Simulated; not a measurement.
# CHBSi (triplet): PBE, BLYP, r2SCAN, PBE0, B3LYP, wB97X-V over vertical spin and charge gaps and displaced geometries, cc-pVDZ

How well do these functionals follow the top wave-function level for CHBSi (triplet) over vertical spin and charge gaps and displaced geometries?

Program: an electronic-structure code, Gaussian basis. Level of theory: cc-pVDZ, all electrons in the functionals. These are calculated values, not measurements.

To be run: PBE, BLYP, r2SCAN, PBE0, B3LYP, wB97X-V, at charge 0, triplet; charge 0, singlet; charge 0, quintet; charge 1, doublet; charge 1, quartet; displaced geometry v1; displaced geometry v2 (not every functional at every point).

18 further runs of the same task are left out: 5 that didn't finish, 13 set aside as unsound or not needed.

## Step 1: The geometry

The geometry is a PBE0/def2-TZVP stationary point (not a proven minimum).

4 atoms, charge 0, spin multiplicity 3.

Atoms are counted from 1 here; the program's logs count them from 0.

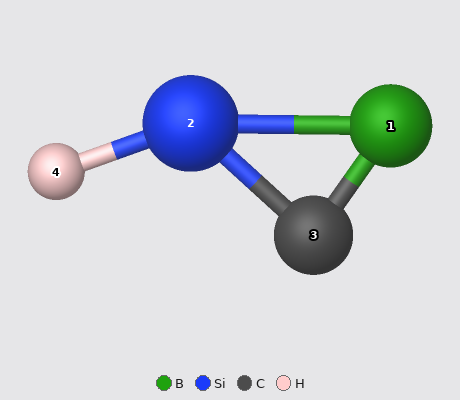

The geometry (boron green, silicon blue, carbon dark grey, hydrogen pink); atoms are numbered from 1 in the order of the file.

No dispersion term is added; wB97X-V holds VV10 nonlocal correlation. B3LYP takes the VWN-RPA correlation.

The geometry shown and the zero of energy belong to the point charge 0, triplet. The yardstick, UCCSDT(Q), and other wave-function levels (R restricted, U unrestricted, valence and pair active spaces) come from earlier runs.

## Step 2: PBE, charge 0, triplet

in.yaml reads:

```yaml
crystal:
  periodic: [false, false, false]
  atoms:
    - {symbol: B, position_ang: [0.000000, -0.542119, 1.311636]}
    - {symbol: Si, position_ang: [0.000000, -0.137461, -0.752718]}
    - {symbol: C, position_ang: [0.000000, 0.754866, 0.750494]}
    - {symbol: H, position_ang: [0.000000, 0.649881, -2.037416]}
basis:
  gaussian: {orbitals: cc-pVDZ}
magnetization: {spin_polarized: true, initial_magnetization: 2}
hamiltonian: {xc: {name: PBE}}
output: {orbitals: {seedname: orbitals}}
```

Command:

```sh
dft run in.yaml --threads 1 --pin off --events-out ev --progress --plain --max-ram 2393MiB
```

The log of the run (excerpt; [...] marks lines left out):

```text
Functional definition: PBE
  name "PBE"
  cite "Perdew, Burke & Ernzerhof, Phys. Rev. Lett. 77, 3865 (1996) doi:10.1103/PhysRevLett.77.3865"
  parent pbe
[...]
630 factors; their error is unknown
[...]
mean field -9594.37837890 eV, -352.5869021214 hartree, gradient 6.3e-5 eV, S^2 2.009776; 0 other end points of the search recorded, 0 dependent functions left out
reference -9594.37840927 eV, -352.5869032375 hartree; 14, 12 occupied and 37, 39 virtual orbitals, 630 factors
Total energy: -9594.37840927 eV, -352.5869032375 hartree
```

Run time: 1.9 s. Hardware: 1 thread of Arm Neoverse N1, shared host.

From the report: ⟨S²⟩ of the determinant 2.010 (pure triplet: 2.00).

## Step 3: PBE, charge 0, singlet

Edit in.yaml of step 2 so:

```diff
@@ -9,3 +9,3 @@
   gaussian: {orbitals: cc-pVDZ}
-magnetization: {spin_polarized: true, initial_magnetization: 2}
+magnetization: {spin_polarized: true, initial_magnetization: 0}
 hamiltonian: {xc: {name: PBE}}
```

Launched as before.

The log of the run (excerpt; [...] marks lines left out):

```text
Functional definition: PBE
  name "PBE"
  cite "Perdew, Burke & Ernzerhof, Phys. Rev. Lett. 77, 3865 (1996) doi:10.1103/PhysRevLett.77.3865"
  parent pbe
[...]
630 factors; their error is unknown
[...]
mean field -9594.37001016 eV, -352.5865945759 hartree, gradient 1.3e-5 eV, S^2 0.931923; 5 other end points of the search recorded, 0 dependent functions left out
reference -9594.37004050 eV, -352.5865956909 hartree; 13, 13 occupied and 38, 38 virtual orbitals, 630 factors
Total energy: -9594.37004050 eV, -352.5865956909 hartree
```

Run time: 9.5 s. Hardware: 1 thread of Arm Neoverse N1, shared host.

From the report: ⟨S²⟩ of the determinant 0.932 (pure singlet: 0.00). The determinant is far from a pure spin state, so its energy mixes those of several spin states (harmless only where they are near-degenerate, as at dissociation).

From charge 0, triplet: +0.008 eV.

## Step 4: PBE, charge 0, quintet

Edit in.yaml of step 3 so:

```diff
@@ -9,3 +9,3 @@
   gaussian: {orbitals: cc-pVDZ}
-magnetization: {spin_polarized: true, initial_magnetization: 0}
+magnetization: {spin_polarized: true, initial_magnetization: 4}
 hamiltonian: {xc: {name: PBE}}
```

Launched as before.

The log of the run (excerpt; [...] marks lines left out):

```text
Functional definition: PBE
  name "PBE"
  cite "Perdew, Burke & Ernzerhof, Phys. Rev. Lett. 77, 3865 (1996) doi:10.1103/PhysRevLett.77.3865"
  parent pbe
[...]
630 factors; their error is unknown
[...]
mean field -9590.86886078 eV, -352.4579297094 hartree, gradient 5.5e-5 eV, S^2 6.010986; 8 other end points of the search recorded, 0 dependent functions left out
reference -9590.86889348 eV, -352.4579309111 hartree; 15, 11 occupied and 36, 40 virtual orbitals, 630 factors
Total energy: -9590.86889348 eV, -352.4579309111 hartree
```

Wall time 11 s (1 thread of Arm Neoverse N1, shared host).

From the report: ⟨S²⟩ of the determinant 6.011 (pure quintet: 6.00).

From charge 0, triplet: +3.510 eV.

## Step 5: PBE, charge 1, doublet

Edit in.yaml of step 4 so:

```diff
@@ -9,3 +9,4 @@
   gaussian: {orbitals: cc-pVDZ}
-magnetization: {spin_polarized: true, initial_magnetization: 4}
+total_charge: 1
+magnetization: {spin_polarized: true, initial_magnetization: 1}
 hamiltonian: {xc: {name: PBE}}
```

Same command.

The log of the run (excerpt; [...] marks lines left out):

```text
Functional definition: PBE
  name "PBE"
  cite "Perdew, Burke & Ernzerhof, Phys. Rev. Lett. 77, 3865 (1996) doi:10.1103/PhysRevLett.77.3865"
  parent pbe
[...]
630 factors; their error is unknown
[...]
mean field -9585.84142294 eV, -352.2731747764 hartree, gradient 7.9e-5 eV, S^2 0.800193; 1 other end points of the search recorded, 0 dependent functions left out
reference -9585.84145269 eV, -352.2731758698 hartree; 13, 12 occupied and 38, 39 virtual orbitals, 630 factors
Total energy: -9585.84145269 eV, -352.2731758698 hartree
```

Wall time 3.3 s (1 thread of Arm Neoverse N1, shared host).

From the report: ⟨S²⟩ of the determinant 0.800 (pure doublet: 0.75).

From charge 0, triplet: +8.537 eV.

## Step 6: PBE, charge 1, quartet

Edit in.yaml of step 5 so:

```diff
@@ -10,3 +10,3 @@
 total_charge: 1
-magnetization: {spin_polarized: true, initial_magnetization: 1}
+magnetization: {spin_polarized: true, initial_magnetization: 3}
 hamiltonian: {xc: {name: PBE}}
```

The command is unchanged.

The log of the run (excerpt; [...] marks lines left out):

```text
Functional definition: PBE
  name "PBE"
  cite "Perdew, Burke & Ernzerhof, Phys. Rev. Lett. 77, 3865 (1996) doi:10.1103/PhysRevLett.77.3865"
  parent pbe
[...]
630 factors; their error is unknown
[...]
mean field -9584.01199859 eV, -352.2059446714 hartree, gradient 1.0e-5 eV, S^2 3.758301; 6 other end points of the search recorded, 0 dependent functions left out
reference -9584.01202989 eV, -352.2059458216 hartree; 14, 11 occupied and 37, 40 virtual orbitals, 630 factors
Total energy: -9584.01202989 eV, -352.2059458216 hartree
```

Wall time 9 s (1 thread of Arm Neoverse N1, shared host).

From the report: ⟨S²⟩ of the determinant 3.758 (pure quartet: 3.75).

From charge 0, triplet: +10.366 eV.

## Step 7: PBE, displaced geometry v1

in.yaml reads:

```yaml
crystal:
  periodic: [false, false, false]
  atoms:
    - {symbol: B, position_ang: [-0.009373, -0.542992, 1.330574]}
    - {symbol: Si, position_ang: [-0.010206, -0.154476, -0.744933]}
    - {symbol: C, position_ang: [0.037758, 0.797161, 0.715666]}
    - {symbol: H, position_ang: [-0.065019, 0.629362, -2.042442]}
basis:
  gaussian: {orbitals: cc-pVDZ}
magnetization: {spin_polarized: true, initial_magnetization: 2}
hamiltonian: {xc: {name: PBE}}
output: {orbitals: {seedname: orbitals}}
```

The command is unchanged.

The log of the run (excerpt; [...] marks lines left out):

```text
Functional definition: PBE
  name "PBE"
  cite "Perdew, Burke & Ernzerhof, Phys. Rev. Lett. 77, 3865 (1996) doi:10.1103/PhysRevLett.77.3865"
  parent pbe
[...]
630 factors; their error is unknown
[...]
mean field -9594.36256393 eV, -352.5863209319 hartree, gradient 6.1e-5 eV, S^2 2.010318; 0 other end points of the search recorded, 0 dependent functions left out
reference -9594.36259442 eV, -352.5863220525 hartree; 14, 12 occupied and 37, 39 virtual orbitals, 630 factors
Total energy: -9594.36259442 eV, -352.5863220525 hartree
```

Wall time 2 s (1 thread of Arm Neoverse N1, shared host).

From the report: ⟨S²⟩ of the determinant 2.010 (pure triplet: 2.00).

From charge 0, triplet: +0.016 eV.

## Step 8: PBE, displaced geometry v2

in.yaml reads:

```yaml
crystal:
  periodic: [false, false, false]
  atoms:
    - {symbol: B, position_ang: [0.109713, -0.539545, 1.304154]}
    - {symbol: Si, position_ang: [-0.055161, -0.126513, -0.748606]}
    - {symbol: C, position_ang: [0.021459, 0.733390, 0.746426]}
    - {symbol: H, position_ang: [0.104567, 0.573135, -2.023270]}
basis:
  gaussian: {orbitals: cc-pVDZ}
magnetization: {spin_polarized: true, initial_magnetization: 2}
hamiltonian: {xc: {name: PBE}}
output: {orbitals: {seedname: orbitals}}
```

Same command.

The log of the run (excerpt; [...] marks lines left out):

```text
Functional definition: PBE
  name "PBE"
  cite "Perdew, Burke & Ernzerhof, Phys. Rev. Lett. 77, 3865 (1996) doi:10.1103/PhysRevLett.77.3865"
  parent pbe
[...]
630 factors; their error is unknown
[...]
mean field -9594.27820243 eV, -352.5832207039 hartree, gradient 4.4e-5 eV, S^2 2.009266; 0 other end points of the search recorded, 0 dependent functions left out
reference -9594.27823252 eV, -352.5832218099 hartree; 14, 12 occupied and 37, 39 virtual orbitals, 630 factors
Total energy: -9594.27823252 eV, -352.5832218099 hartree
```

Wall time 2 s (1 thread of Arm Neoverse N1, shared host).

From the report: ⟨S²⟩ of the determinant 2.009 (pure triplet: 2.00).

From charge 0, triplet: +0.100 eV.

## Step 9: BLYP, charge 0, triplet

in.yaml reads:

```yaml
crystal:
  periodic: [false, false, false]
  atoms:
    - {symbol: B, position_ang: [0.000000, -0.542119, 1.311636]}
    - {symbol: Si, position_ang: [0.000000, -0.137461, -0.752718]}
    - {symbol: C, position_ang: [0.000000, 0.754866, 0.750494]}
    - {symbol: H, position_ang: [0.000000, 0.649881, -2.037416]}
basis:
  gaussian: {orbitals: cc-pVDZ}
magnetization: {spin_polarized: true, initial_magnetization: 2}
hamiltonian: {xc: {name: BLYP}}
```

The command is unchanged.

The log of the run (excerpt; [...] marks lines left out):

```text
Functional definition: BLYP
  name "BLYP"
  cite "Becke, Phys. Rev. A 38, 3098 (1988) doi:10.1103/PhysRevA.38.3098"
  cite "Lee, Yang & Parr, Phys. Rev. B 37, 785 (1988) doi:10.1103/PhysRevB.37.785"
[...]
630 factors; their error is unknown
[...]
mean field -9600.15365805 eV, -352.7991397155 hartree, gradient 1.7e-5 eV, S^2 2.008537; 0 other end points of the search recorded, 0 dependent functions left out
reference -9600.15393277 eV, -352.7991498114 hartree; 14, 12 occupied and 37, 39 virtual orbitals, 630 factors
Total energy: -9600.15393277 eV, -352.7991498114 hartree
```

It took 1.9 s on 1 thread of Arm Neoverse N1, shared host.

From the report: ⟨S²⟩ of the determinant 2.009 (pure triplet: 2.00).

## Step 10: BLYP, charge 1, quartet

Edit in.yaml of step 9 so:

```diff
@@ -9,3 +9,4 @@
   gaussian: {orbitals: cc-pVDZ}
-magnetization: {spin_polarized: true, initial_magnetization: 2}
+total_charge: 1
+magnetization: {spin_polarized: true, initial_magnetization: 3}
 hamiltonian: {xc: {name: BLYP}}
```

Launched as before.

The log of the run (excerpt; [...] marks lines left out):

```text
Functional definition: BLYP
  name "BLYP"
  cite "Becke, Phys. Rev. A 38, 3098 (1988) doi:10.1103/PhysRevA.38.3098"
  cite "Lee, Yang & Parr, Phys. Rev. B 37, 785 (1988) doi:10.1103/PhysRevB.37.785"
[...]
630 factors; their error is unknown
[...]
mean field -9589.98031793 eV, -352.4252763617 hartree, gradient 6.9e-6 eV, S^2 3.757920; 7 other end points of the search recorded, 0 dependent functions left out
reference -9589.98058751 eV, -352.4252862686 hartree; 14, 11 occupied and 37, 40 virtual orbitals, 630 factors
Total energy: -9589.98058751 eV, -352.4252862686 hartree
```

Wall time 9 s (1 thread of Arm Neoverse N1, shared host).

From the report: ⟨S²⟩ of the determinant 3.758 (pure quartet: 3.75).

From charge 0, triplet: +10.173 eV.

## Step 11: r2SCAN, charge 0, triplet

Edit in.yaml of step 10 so:

```diff
@@ -9,4 +9,3 @@
   gaussian: {orbitals: cc-pVDZ}
-total_charge: 1
-magnetization: {spin_polarized: true, initial_magnetization: 3}
-hamiltonian: {xc: {name: BLYP}}
+magnetization: {spin_polarized: true, initial_magnetization: 2}
+hamiltonian: {xc: {name: r2SCAN}}
```

Launched as before.

The log of the run (excerpt; [...] marks lines left out):

```text
Functional definition: r2SCAN
  name "r2SCAN"
  cite "Furness, Kaplan, Ning, Perdew & Sun, J. Phys. Chem. Lett. 11, 8208 (2020) doi:10.1021/acs.jpclett.0c02405"
  cite "Furness, Kaplan, Ning, Perdew & Sun, J. Phys. Chem. Lett. 11, 9248 (2020) doi:10.1021/acs.jpclett.0c03077"
  parent r2scan
[...]
630 factors; their error is unknown
[...]
mean field -9599.18285248 eV, -352.7634632687 hartree, gradient 5.5e-5 eV, S^2 2.022674; 0 other end points of the search recorded, 0 dependent functions left out
reference -9599.18286210 eV, -352.7634636224 hartree; 14, 12 occupied and 37, 39 virtual orbitals, 630 factors
Total energy: -9599.18286210 eV, -352.7634636224 hartree
```

Wall time 5.5 s (1 thread of Arm Neoverse N1, shared host).

From the report: ⟨S²⟩ of the determinant 2.023 (pure triplet: 2.00).

## Step 12: r2SCAN, charge 0, singlet

Edit in.yaml of step 11 so:

```diff
@@ -9,3 +9,3 @@
   gaussian: {orbitals: cc-pVDZ}
-magnetization: {spin_polarized: true, initial_magnetization: 2}
+magnetization: {spin_polarized: true, initial_magnetization: 0}
 hamiltonian: {xc: {name: r2SCAN}}
```

Same command.

The log of the run (excerpt; [...] marks lines left out):

```text
Functional definition: r2SCAN
  name "r2SCAN"
  cite "Furness, Kaplan, Ning, Perdew & Sun, J. Phys. Chem. Lett. 11, 8208 (2020) doi:10.1021/acs.jpclett.0c02405"
  cite "Furness, Kaplan, Ning, Perdew & Sun, J. Phys. Chem. Lett. 11, 9248 (2020) doi:10.1021/acs.jpclett.0c03077"
  parent r2scan
[...]
630 factors; their error is unknown
[...]
mean field -9599.13510241 eV, -352.7617084861 hartree, gradient 2.2e-5 eV, S^2 0.981253; 3 other end points of the search recorded, 0 dependent functions left out
reference -9599.13511205 eV, -352.7617088403 hartree; 13, 13 occupied and 38, 38 virtual orbitals, 630 factors
Total energy: -9599.13511205 eV, -352.7617088403 hartree
```

Run time: 16 s. Hardware: 1 thread of Arm Neoverse N1, shared host.

From the report: ⟨S²⟩ of the determinant 0.981 (pure singlet: 0.00). The determinant is far from a pure spin state, so its energy mixes those of several spin states (harmless only where they are near-degenerate, as at dissociation).

From charge 0, triplet: +0.048 eV.

## Step 13: r2SCAN, charge 0, quintet

Edit in.yaml of step 12 so:

```diff
@@ -9,3 +9,4 @@
   gaussian: {orbitals: cc-pVDZ}
-magnetization: {spin_polarized: true, initial_magnetization: 0}
+magnetization: {spin_polarized: true, initial_magnetization: 4}
 hamiltonian: {xc: {name: r2SCAN}}
+output: {forces: true}
```

Same command.

The log of the run:

```text
Functional definition: r2SCAN
  name "r2SCAN"
  cite "Furness, Kaplan, Ning, Perdew & Sun, J. Phys. Chem. Lett. 11, 8208 (2020) doi:10.1021/acs.jpclett.0c02405"
  cite "Furness, Kaplan, Ning, Perdew & Sun, J. Phys. Chem. Lett. 11, 9248 (2020) doi:10.1021/acs.jpclett.0c03077"
  parent r2scan
  parameter k0 = 0.174
  parameter k1 = 0.065
  parameter a1 = 4.9479
  exchange = r2scan_x(k0 = k0, k1 = k1, a1 = a1)
  correlation = r2scan_c
630 factors; their error is unknown
mean field evaluation 1: about -9592.0033 eV, gradient 2.5e1 eV
mean field evaluation 2: about -9573.4113 eV, gradient 5.4e1 eV
mean field evaluation 4: about -9595.7264 eV, gradient 4.0e0 eV
mean field evaluation 8: about -9595.8645 eV, gradient 5.3e-2 eV
mean field evaluation 16: about -9595.8417 eV, gradient 1.1e-4 eV
mean field evaluation 32: about -9594.3476 eV, gradient 3.7e-5 eV
mean field -9595.84174606 eV, -352.6406798727 hartree, gradient 4.9e-5 eV, S^2 6.025970; 7 other end points of the search recorded, 0 dependent functions left out
the calculation of the forces begins
reference -9595.84175623 eV, -352.6406802465 hartree; 15, 11 occupied and 36, 40 virtual orbitals, 630 factors
Total energy: -9595.84175623 eV, -352.6406802465 hartree
Atom 0 at     0.000000    -0.542119     1.311636 Å, force     0.000000    -1.595218     2.735588 eV/Å
Atom 1 at     0.000000    -0.137461    -0.752718 Å, force    -0.000000    -1.420226    -5.832891 eV/Å
Atom 2 at     0.000000     0.754866     0.750494 Å, force    -0.000000     3.161818     3.011597 eV/Å
Atom 3 at     0.000000     0.649881    -2.037416 Å, force     0.000000    -0.146375     0.085706 eV/Å
Dipole moment:    -0.000000    -0.113640     0.163691 e Å
```

Run time: 22 s. Hardware: 1 thread of Arm Neoverse N1, shared host.

From the report: ⟨S²⟩ of the determinant 6.026 (pure quintet: 6.00).

From charge 0, triplet: +3.341 eV.

## Step 14: r2SCAN, charge 1, doublet

Edit in.yaml of step 13 so:

```diff
@@ -9,3 +9,4 @@
   gaussian: {orbitals: cc-pVDZ}
-magnetization: {spin_polarized: true, initial_magnetization: 4}
+total_charge: 1
+magnetization: {spin_polarized: true, initial_magnetization: 1}
 hamiltonian: {xc: {name: r2SCAN}}
```

Same command.

The log of the run:

```text
Functional definition: r2SCAN
  name "r2SCAN"
  cite "Furness, Kaplan, Ning, Perdew & Sun, J. Phys. Chem. Lett. 11, 8208 (2020) doi:10.1021/acs.jpclett.0c02405"
  cite "Furness, Kaplan, Ning, Perdew & Sun, J. Phys. Chem. Lett. 11, 9248 (2020) doi:10.1021/acs.jpclett.0c03077"
  parent r2scan
  parameter k0 = 0.174
  parameter k1 = 0.065
  parameter a1 = 4.9479
  exchange = r2scan_x(k0 = k0, k1 = k1, a1 = a1)
  correlation = r2scan_c
630 factors; their error is unknown
mean field evaluation 1: about -9570.3877 eV, gradient 5.9e1 eV
mean field evaluation 2: about -9490.6678 eV, gradient 8.9e1 eV
mean field evaluation 4: about -9580.7732 eV, gradient 3.0e1 eV
mean field evaluation 8: about -9590.4836 eV, gradient 4.4e-1 eV
mean field evaluation 16: about -9590.4714 eV, gradient 1.1e-2 eV
mean field evaluation 32: about -9589.9815 eV, gradient 1.9e0 eV
mean field -9590.47142870 eV, -352.4433243496 hartree, gradient 2.5e-5 eV, S^2 0.875077; 3 other end points of the search recorded, 0 dependent functions left out
the calculation of the forces begins
reference -9590.47143868 eV, -352.4433247164 hartree; 13, 12 occupied and 38, 39 virtual orbitals, 630 factors
Total energy: -9590.47143868 eV, -352.4433247164 hartree
Atom 0 at     0.000000    -0.542119     1.311636 Å, force     0.000000    -0.451888    -0.048461 eV/Å
Atom 1 at     0.000000    -0.137461    -0.752718 Å, force    -0.000000     1.929557     0.783907 eV/Å
Atom 2 at     0.000000     0.754866     0.750494 Å, force    -0.000000    -0.556635    -0.256323 eV/Å
Atom 3 at     0.000000     0.649881    -2.037416 Å, force     0.000000    -0.921034    -0.479123 eV/Å
Dipole moment:    -0.000000    -0.339195    -0.376928 e Å
```

It took 11 s on 1 thread of Arm Neoverse N1, shared host.

From the report: ⟨S²⟩ of the determinant 0.875 (pure doublet: 0.75).

From charge 0, triplet: +8.711 eV.

## Step 15: r2SCAN, charge 1, quartet

Edit in.yaml of step 14 so:

```diff
@@ -10,4 +10,3 @@
 total_charge: 1
-magnetization: {spin_polarized: true, initial_magnetization: 1}
+magnetization: {spin_polarized: true, initial_magnetization: 3}
 hamiltonian: {xc: {name: r2SCAN}}
-output: {forces: true}
```

Same command.

The log of the run (excerpt; [...] marks lines left out):

```text
Functional definition: r2SCAN
  name "r2SCAN"
  cite "Furness, Kaplan, Ning, Perdew & Sun, J. Phys. Chem. Lett. 11, 8208 (2020) doi:10.1021/acs.jpclett.0c02405"
  cite "Furness, Kaplan, Ning, Perdew & Sun, J. Phys. Chem. Lett. 11, 9248 (2020) doi:10.1021/acs.jpclett.0c03077"
  parent r2scan
[...]
630 factors; their error is unknown
[...]
mean field -9588.85314727 eV, -352.3838536041 hartree, gradient 1.6e-5 eV, S^2 3.769670; 6 other end points of the search recorded, 0 dependent functions left out
reference -9588.85315755 eV, -352.3838539820 hartree; 14, 11 occupied and 37, 40 virtual orbitals, 630 factors
Total energy: -9588.85315755 eV, -352.3838539820 hartree
```

Run time: 23 s. Hardware: 1 thread of Arm Neoverse N1, shared host.

From the report: ⟨S²⟩ of the determinant 3.770 (pure quartet: 3.75).

From charge 0, triplet: +10.330 eV.

## Step 16: r2SCAN, displaced geometry v1

in.yaml reads:

```yaml
crystal:
  periodic: [false, false, false]
  atoms:
    - {symbol: B, position_ang: [-0.009373, -0.542992, 1.330574]}
    - {symbol: Si, position_ang: [-0.010206, -0.154476, -0.744933]}
    - {symbol: C, position_ang: [0.037758, 0.797161, 0.715666]}
    - {symbol: H, position_ang: [-0.065019, 0.629362, -2.042442]}
basis:
  gaussian: {orbitals: cc-pVDZ}
magnetization: {spin_polarized: true, initial_magnetization: 2}
hamiltonian: {xc: {name: r2SCAN}}
output: {forces: true}
```

Same command.

The log of the run:

```text
Functional definition: r2SCAN
  name "r2SCAN"
  cite "Furness, Kaplan, Ning, Perdew & Sun, J. Phys. Chem. Lett. 11, 8208 (2020) doi:10.1021/acs.jpclett.0c02405"
  cite "Furness, Kaplan, Ning, Perdew & Sun, J. Phys. Chem. Lett. 11, 9248 (2020) doi:10.1021/acs.jpclett.0c03077"
  parent r2scan
  parameter k0 = 0.174
  parameter k1 = 0.065
  parameter a1 = 4.9479
  exchange = r2scan_x(k0 = k0, k1 = k1, a1 = a1)
  correlation = r2scan_c
630 factors; their error is unknown
mean field evaluation 1: about -9590.0934 eV, gradient 3.9e1 eV
mean field evaluation 2: about -9529.1341 eV, gradient 7.9e1 eV
mean field evaluation 4: about -9598.5473 eV, gradient 8.8e0 eV
mean field evaluation 8: about -9599.1691 eV, gradient 1.9e-1 eV
mean field evaluation 16: about -9599.1491 eV, gradient 1.5e-3 eV
mean field -9599.14914734 eV, -352.7622246279 hartree, gradient 8.0e-5 eV, S^2 2.024211; 0 other end points of the search recorded, 0 dependent functions left out
the calculation of the forces begins
reference -9599.14915694 eV, -352.7622249806 hartree; 14, 12 occupied and 37, 39 virtual orbitals, 630 factors
Total energy: -9599.14915694 eV, -352.7622249806 hartree
Atom 0 at    -0.009373    -0.542992     1.330574 Å, force     0.062378     1.341042    -0.604750 eV/Å
Atom 1 at    -0.010206    -0.154476    -0.744933 Å, force    -0.048791    -0.357326    -0.735708 eV/Å
Atom 2 at     0.037758     0.797161     0.715666 Å, force    -0.026281    -0.917829     1.445732 eV/Å
Atom 3 at    -0.065019     0.629362    -2.042442 Å, force     0.012694    -0.065887    -0.105274 eV/Å
Dipole moment:    -0.011516    -0.172894    -0.281731 e Å
```

It took 6.5 s on 1 thread of Arm Neoverse N1, shared host.

From the report: ⟨S²⟩ of the determinant 2.024 (pure triplet: 2.00).

From charge 0, triplet: +0.034 eV.

(Part 1 of 3 ends here.)
